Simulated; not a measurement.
Single-point calculation of ZrN

- system: ZrN (slab, 8 atoms in the cell)
- method: DFT, PBEsol, plane waves, PAW, no spin polarisation

The structure derives from an entry of the Crystallography Open Database. Figures and captions count atoms from 1; the log counts them from 0 in places.

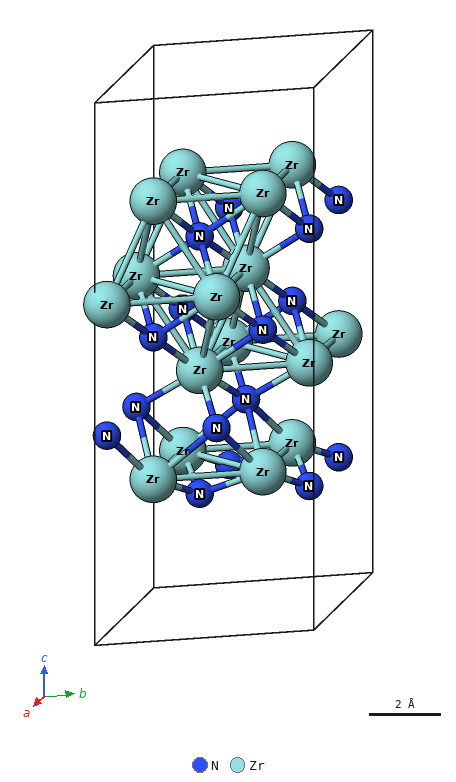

**Figure 1.** The structure as given in the input (ball-and-stick view of the 2 × 2 repeat of the cell, with the vacuum cut short, seen slightly off an axis). An atom can appear more than once, as a periodic image.

Results in brief

```tsv
quantity	value
outcome	converged
electrons treated	68
free energy	−18040.1263 eV
Fermi energy	1.607 eV
gap on the k-point mesh	none (metallic)
largest force (length of the vector)	1.311 eV/Å
hardware	4 threads of Arm Neoverse V2, 24 GiB of memory available, shared host
wall time	13 s (CPU time 50 s)
peak memory	0.83 GiB
```

Remarks

Settings chosen away from the usual ones: scf.occupations.width removed; scf.occupations.method set to tetrahedron (from gaussian). Warnings of the run: forces and stress from tetrahedron occupations may miss the slope of the energy.

Input file
```yaml
crystal:
  lattice:
    - [3.2188796041, 0.0, 0.0]
    - [-1.609439802, 2.7876315089, 0.0]
    - [0.0, 0.0, 35.1706547656]
  atoms:
    - { symbol: "N", position: [0.2451173725, 0.7548826275, 0.2320069126] }
    - { symbol: Zr, position: [0.5784495133, 0.4215504867, 0.2541874652] }
    - { symbol: "N", position: [-0.0882643506, 0.0882643506, 0.3008715732] }
    - { symbol: Zr, position: [0.2450843814, 0.7549156186, 0.3351354743] }
    - { symbol: "N", position: [0.5784096267, 0.4215903733, 0.3730276186] }
    - { symbol: Zr, position: [-0.0882412713, 0.0882412713, 0.4105830419] }
    - { symbol: "N", position: [0.2450771481, 0.7549228519, 0.4472836696] }
    - { symbol: Zr, position: [0.5784235858, 0.4215764142, 0.4869499688] }
basis:
  ecutwfc: 420
kpoints:
  mp_grid: { grid: [12, 12, 1] }
hamiltonian:
  xc: pbesol
scf:
  occupations: { method: tetrahedron }
output:
  forces: true
  eigenvalues: true
  stress: true
efield:
  axis: 3
  dipole_correction: true
  ramp_width: 0.04
```

Command:
```bash
dft run input.yaml --threads 4 --pin off --max-ram 10240MiB --backend cpu --events-out ev --progress --plain --runs-dir out
```

Log
```
Warning: output.forces, output.stress, relax.cell or npt_langevin: where a Kohn–Sham band that disperses or a degenerate level is filled in part under the method tetrahedron, the forces or the stress that this run publishes need not agree with its energy (scf.occupations.method in the input reference, under Limitations); prefer a smearing scheme for the forces or the stress
Engine: dft, aarch64-unknown-linux-gnu
Pseudopotentials: kind: paw
Pseudopotential: N, paw, valence charge 5, recommended cutoff 420 eV (normal), N.paw
Pseudopotential: Zr, paw, valence charge 12, recommended cutoff 420 eV (normal), Zr.paw
Functional definition: PBEsol
  exchange = pbesol_x
  correlation = pbesol_c
Crystal: 8 atoms, lattice volume = 315.588 Å³
Basis set: ecut = 420 eV, 6285 PW (Γ), exchange–correlation on 48×48×480 points (8 copies of the dense FFT grid, shifted against one another)
Bands: 42, of which v1, the nominal top of the filled ones, is band 34 counted from 1 (33 counted from 0)
Symmetry: 2 space group operations
Space group: Cm (ITA 8), of the structure as read, at distance tolerance 6.8e-5 Å
k-points: 43 of 144 (time reversal used)
Non-local potential: N, projectors of the file, l = 0: 2, l = 1: 2, l = 2: 1
Non-local potential: Zr, projectors of the file, l = 0: 3, l = 1: 2, l = 2: 2, l = 3: 2
PAW form: soft (Blöchl's): semilocal exchange-correlation on the pseudo side does not see the compensation charge
PAW frozen core: N, regenerated for the run's functional, and the local potential with it (the file was generated under x = pbe(κ = 0.804, μ = 0.2195149727645171), c = pbe(β = 0.06672455060314922))
PAW frozen core: Zr, regenerated for the run's functional, and the local potential with it (the file was generated under x = pbe(κ = 0.804, μ = 0.2195149727645171), c = pbe(β = 0.06672455060314922))
PAW one-centre angular grid: N, 110 points (default); XC on 64 Gauss nodes
PAW one-centre angular grid: Zr, 590 points (default); XC on 64 Gauss nodes
Initial density: superposition of atomic densities (neutral atoms: chi_scale 0, normalization atom), corrected by the library's trained network
Initial wavefunctions: pseudopotential atomic-orbital guess
Functional: x = pbesol(κ = 0.804, μ = 0.12345679012345678), c = pbesol(β = 0.046)
SCF iter   1: F=—  HF=-18040.260003 eV  |F-HF|=—  |Δ(HF+E_count)|=         —  Δρ=8.18e-3  dr2=6.26e0  ethr=1.77e-3  p=0.040 e·Å  D=2.29e-2 V/Å  ΔV_dip=-0.81 eV  dr2_dipole=1.69e0  V_vac-E_F(+/−)=5.27/6.08 eV  ⟨swp⟩=7.6  Hψ=8590  notcnv=0
efield: sawtooth ramp at fractional position 0.8395 (placed from the atoms, in the widest stretch of the axis that holds none; the zero of the levels goes with the place), width 0.0400; the density the first Hamiltonian is built on has a dipole p = 0.040 e·Å; the dipole correction subtracts the counter field D = 2.29e-2 V/Å, which shifts the + side's vacuum level by -0.81 eV against the − side's; the planar-averaged density in the ramp window peaks in size at 6.8e-7 e/Å³
preconditioner: auto → none  [metal: no gap  n_scr=22 (ndim 8)  ℏωp=12.5 eV  f_vac=0.637  sad-step TF]
SCF iter   2: F=—  HF=-18040.150418 eV  |F-HF|=—  |Δ(HF+E_count)|=   1.10e-1  Δρ=3.42e-3  dr2=1.50e-1  ethr=1.77e-3  p=0.040 e·Å  D=2.29e-2 V/Å  ΔV_dip=-0.81 eV  dr2_dipole=5.38e-3  V_vac-E_F(+/−)=5.41/6.22 eV  ⟨swp⟩=1.9  Hψ=2252  notcnv=0  defer=95  κ⁻¹=1.0e0(r=1)
SCF iter   3: F=—  HF=-18040.187106 eV  |F-HF|=—  |Δ(HF+E_count)|=   3.67e-2  Δρ=4.27e-3  dr2=9.20e-1  ethr=2.20e-4  p=0.139 e·Å  D=7.96e-2 V/Å  ΔV_dip=-2.80 eV  dr2_dipole=3.72e-1  V_vac-E_F(+/−)=4.00/6.80 eV  ⟨swp⟩=4.6  Hψ=3695  notcnv=0  defer=110  κ⁻¹=1.2e-1(r=2)
SCF iter   4: F=—  HF=-18040.157411 eV  |F-HF|=—  |Δ(HF+E_count)|=   2.97e-2  Δρ=3.13e-3  dr2=3.86e-1  ethr=2.20e-4  p=0.066 e·Å  D=3.78e-2 V/Å  ΔV_dip=-1.33 eV  dr2_dipole=9.07e-2  V_vac-E_F(+/−)=4.39/5.72 eV  ⟨swp⟩=3.7  Hψ=3482  notcnv=0  defer=105  κ⁻¹=1.9e-2(r=3)
SCF iter   5: F=—  HF=-18040.127877 eV  |F-HF|=—  |Δ(HF+E_count)|=   2.95e-2  Δρ=1.28e-3  dr2=5.22e-2  ethr=2.20e-4  p=0.085 e·Å  D=4.86e-2 V/Å  ΔV_dip=-1.71 eV  dr2_dipole=7.14e-3  V_vac-E_F(+/−)=4.54/6.25 eV  ⟨swp⟩=3.1  Hψ=2733  notcnv=0  defer=105  κ⁻¹=1.2e-3(r=4)
SCF iter   6: F=—  HF=-18040.125848 eV  |F-HF|=—  |Δ(HF+E_count)|=   2.03e-3  Δρ=7.40e-4  dr2=7.95e-3  ethr=7.68e-5  p=0.090 e·Å  D=5.14e-2 V/Å  ΔV_dip=-1.81 eV  dr2_dipole=1.15e-3  V_vac-E_F(+/−)=4.46/6.27 eV  ⟨swp⟩=2.5  Hψ=2844  notcnv=0  defer=111  κ⁻¹=1.9e-4(r=5)
SCF iter   7: F=—  HF=-18040.126426 eV  |F-HF|=—  |Δ(HF+E_count)|=   5.77e-4  Δρ=4.56e-4  dr2=1.32e-3  ethr=1.17e-5  p=0.091 e·Å  D=5.22e-2 V/Å  ΔV_dip=-1.84 eV  dr2_dipole=1.81e-9  V_vac-E_F(+/−)=4.35/6.19 eV  ⟨swp⟩=2.8  Hψ=2466  notcnv=0  defer=111  κ⁻¹=1.4e-4(r=6)
SCF iter   8: F=—  HF=-18040.126536 eV  |F-HF|=—  |Δ(HF+E_count)|=   1.10e-4  Δρ=1.45e-4  dr2=2.10e-4  ethr=1.95e-6  p=0.093 e·Å  D=5.35e-2 V/Å  ΔV_dip=-1.88 eV  dr2_dipole=1.64e-5  V_vac-E_F(+/−)=4.33/6.21 eV  ⟨swp⟩=2.8  Hψ=2662  notcnv=0  defer=111  κ⁻¹=9.6e-6(r=7)
SCF iter   9: F=—  HF=-18040.126538 eV  |F-HF|=—  |Δ(HF+E_count)|=   1.83e-6  Δρ=8.13e-5  dr2=1.42e-4  ethr=3.09e-7  p=0.093 e·Å  D=5.34e-2 V/Å  ΔV_dip=-1.88 eV  dr2_dipole=2.54e-5  V_vac-E_F(+/−)=4.33/6.20 eV  ⟨swp⟩=2.3  Hψ=2647  notcnv=0  defer=111  κ⁻¹=3.8e-6(r=8)
SCF iter  10: F=—  HF=-18040.126421 eV  |F-HF|=—  |Δ(HF+E_count)|=   1.17e-4  Δρ=2.62e-5  dr2=1.10e-5  ethr=2.09e-7  p=0.093 e·Å  D=5.34e-2 V/Å  ΔV_dip=-1.88 eV  dr2_dipole=1.89e-6  V_vac-E_F(+/−)=4.32/6.20 eV  ⟨swp⟩=2.1  Hψ=2095  notcnv=0  defer=111  κ⁻¹=3.7e-6(r=8)
SCF iter  11: F=—  HF=-18040.126333 eV  |F-HF|=—  |Δ(HF+E_count)|=   8.81e-5  Δρ=1.05e-5  dr2=2.15e-6  ethr=1.62e-8  p=0.093 e·Å  D=5.34e-2 V/Å  ΔV_dip=-1.88 eV  dr2_dipole=5.68e-7  V_vac-E_F(+/−)=4.32/6.20 eV  ⟨swp⟩=2.8  Hψ=2700  notcnv=0  defer=111  κ⁻¹=4.1e-7(r=8)
SCF iter  12: F=—  HF=-18040.126318 eV  |F-HF|=—  |Δ(HF+E_count)|=   1.42e-5  Δρ=6.65e-6  dr2=4.28e-7  ethr=3.17e-9  p=0.093 e·Å  D=5.34e-2 V/Å  ΔV_dip=-1.88 eV  dr2_dipole=5.77e-8  V_vac-E_F(+/−)=4.32/6.20 eV  ⟨swp⟩=2.3  Hψ=2529  notcnv=0  defer=111  κ⁻¹=6.0e-7(r=8)
SCF iter  13: F=-18040.126324 eV  HF=-18040.126324 eV  |F-HF|=9.15e-9  |Δ(HF+E_count)|=   5.46e-6  Δρ=2.56e-6  dr2=3.30e-8  ethr=1.47e-10  p=0.093 e·Å  D=5.34e-2 V/Å  ΔV_dip=-1.88 eV  dr2_dipole=1.98e-10  V_vac-E_F(+/−)=4.32/6.20 eV  ⟨swp⟩=10.8  Hψ=7918  notcnv=0
SCF 1 converged in 13 iterations: F = -18040.126324 eV  dr2 = 3.30e-8
  greatest PAW one-centre occupation: 0.996 electrons in one spin orbital (limit 2), on the Zr atom at site 7 (counted from 0), in its partial waves of l = 0
```

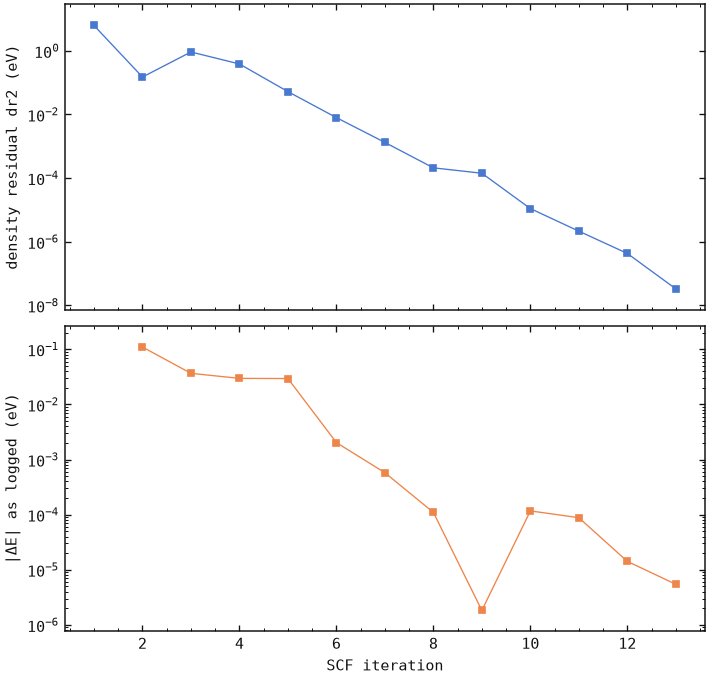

**Figure 2.** Convergence of the self-consistent field: density residual dr2 and size of the energy change against the SCF iteration. The residual comes down, with one marked jump up, by a factor of about 6, at step 3.

```
SCF converged after 13 iterations
Stability not checked: this state was not tested for a lower state beside it, because cold or Methfessel-Paxton smearing, or corrected tetrahedra, fill the levels in a way that the test cannot read (fill_not_monotonic; see scf.lower_state_search)
Free energy (F): -18040.126324 eV
Harris-Foulkes:  -18040.126324 eV  (|F-HF|=9.15e-9)
Internal energy: -18040.126324 eV  (E = F + TS)
E sigma→0 (E₀):  -18040.126324 eV
Fermi energy:    1.606711 eV
Dipole field:    D = 0.053363 V/Å  (p = 0.093068 e·Å, saw-weighted, corrected)
Work function:   Φ+ = 4.3236 eV   Φ− = 6.2004 eV
Levels:          The Fermi level and band energies are counted from a zero that moves with the ramp; work functions are not
--- Per-component energies (eV) ---
  E_band       = -1157.291332
  E_kinetic    = 1864.793050
  E_local      = -136090.438013  (includes V_loc(G=0)·N_el)
  E_nonlocal   = 501.429250
  E_hartree    = 67020.042011
  E_xc         = -886.521674
  E_vxc        = -1074.091875  (∫ρ·V_xc dr)
  E_paw        = -12087.152518  (= ΣΔE_a)
  E_vpaw       = -398.752293  (= ΣTr[D̂ρ^β])
  E_aug_tail   = 0.000454  (compensation charges beyond the density's cutoff)
  E_efield     = 0.002483  (sawtooth field / dipole correction)
  E_vefield    = -0.302242  (∫n·V_field dr)
  E_ewald      = 61636.943357
  E_core_change = 0.775277  (= ΣΔE_core)
  E_smearing   = -0.000000  (= −TS)
  E_closure    = 0.000000  (closes the sum)
  Σ components = -18040.126324   (vs F -18040.126324, Δ=0.00e0)
--- Forces (eV/Å), atoms counted from 1 ---
  atom   1  N     -0.00051627     0.00029807     0.00397195
  atom   2  Zr     0.00003739    -0.00002159    -0.00488141
  atom   3  N      0.00081407    -0.00047001     0.02794108
  atom   4  Zr    -0.00041990     0.00024243    -0.14042127
  atom   5  N      0.00052194    -0.00030134    -0.15119183
  atom   6  Zr    -0.00080173     0.00046288     0.93076222
  atom   7  N      0.00056999    -0.00032909     0.64465673
  atom   8  Zr    -0.00020540     0.00011858    -1.31078741
  max |Σ_I F_I| component: 5.01e-5 eV/Å
--- Stress (GPa, compression-positive) ---
        0.621155       0.000144       0.000257
        0.000144       0.621321      -0.000148
        0.000257      -0.000148      -1.128703
  P = ⅓ Tr σ = 0.0379 GPa (0.379 kbar)
--- Band table (eV; the first three rows and the last of 43) ---
  k-point 0: bands = ["-47.8731", "-47.7896", "-47.5814", "-46.5603", "-26.5344", "-26.0537", "-25.6315", "-25.6147", "-25.6147", "-25.5559", "-25.5559", "-25.2159", "-25.2158", "-24.8526", "-24.3422", "-24.3422", "-14.3816", "-13.3602", "-12.5958", "-11.1973", "-5.5226", "-3.9398", "-3.8489", "-3.8489", "-2.7713", "-2.7713", "-2.2696", "-2.0050", "-2.0050", "-1.0788", "-0.7638", "-0.7637", "0.4683", "1.3703", "1.7464", "1.7467", "2.3629", "2.8082", "2.8082", "3.6805", "3.7957", "3.7958"]
  k-point 1: bands = ["-47.8651", "-47.7834", "-47.5755", "-46.5526", "-26.5095", "-26.0519", "-25.6948", "-25.6405", "-25.6329", "-25.5912", "-25.5655", "-25.2681", "-25.2270", "-24.8424", "-24.4201", "-24.3577", "-14.2717", "-13.3179", "-12.6263", "-11.1758", "-5.4027", "-4.1610", "-3.7914", "-3.5730", "-3.0012", "-2.7320", "-2.3529", "-2.0169", "-1.9859", "-1.2955", "-0.8642", "-0.7108", "0.4328", "1.2712", "1.7612", "1.9119", "2.3417", "2.8944", "3.0128", "3.5704", "3.7181", "3.8835"]
  k-point 2: bands = ["-47.8430", "-47.7665", "-47.5595", "-46.5317", "-26.4413", "-26.0723", "-25.8694", "-25.7575", "-25.6800", "-25.6067", "-25.5936", "-25.4053", "-25.2574", "-24.8238", "-24.6176", "-24.3997", "-13.9889", "-13.2442", "-12.7020", "-11.0941", "-5.0856", "-4.3006", "-3.6642", "-3.5613", "-3.2143", "-2.6696", "-2.6352", "-2.3073", "-1.9569", "-1.4865", "-0.9635", "-0.5460", "0.2988", "0.9068", "1.8306", "2.3749", "2.4310", "2.9186", "3.3178", "3.6609", "3.9724", "4.1263"]
  k-point 42: bands = ["-47.7483", "-47.6990", "-47.4931", "-46.4447", "-26.6705", "-26.4948", "-26.1064", "-25.9214", "-25.8559", "-25.7973", "-25.7187", "-25.6289", "-25.4203", "-25.3800", "-24.6626", "-24.5673", "-13.9041", "-13.0231", "-12.3470", "-10.5882", "-5.7092", "-4.3577", "-3.9386", "-3.8086", "-3.3527", "-3.1764", "-2.6771", "-2.3931", "-2.0045", "-1.7400", "-0.5874", "-0.2055", "0.2625", "1.2112", "1.9772", "3.1648", "3.9568", "4.7721", "4.9182", "5.0536", "5.1654", "5.6388"]
```

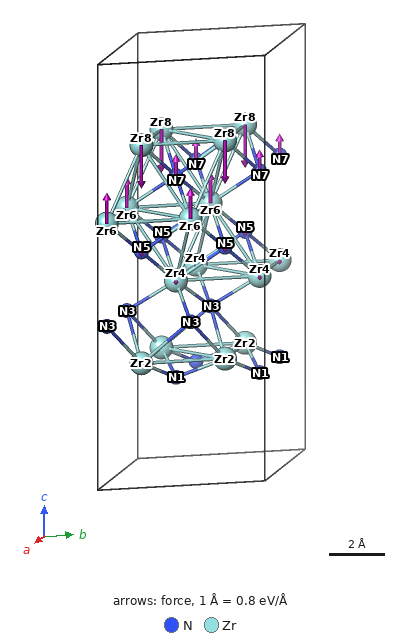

**Figure 3.** Forces on the atoms as pink arrows (ball-and-stick view of the 2 × 2 repeat of the cell, with the vacuum cut short, seen slightly off an axis; atoms are numbered from 1 in the order of the input); the smallest are left out. The largest act on Zr8 (1.31 eV/Å); Zr6 (0.93 eV/Å); N7 (0.64 eV/Å). The geometry is not a stationary point of this energy.
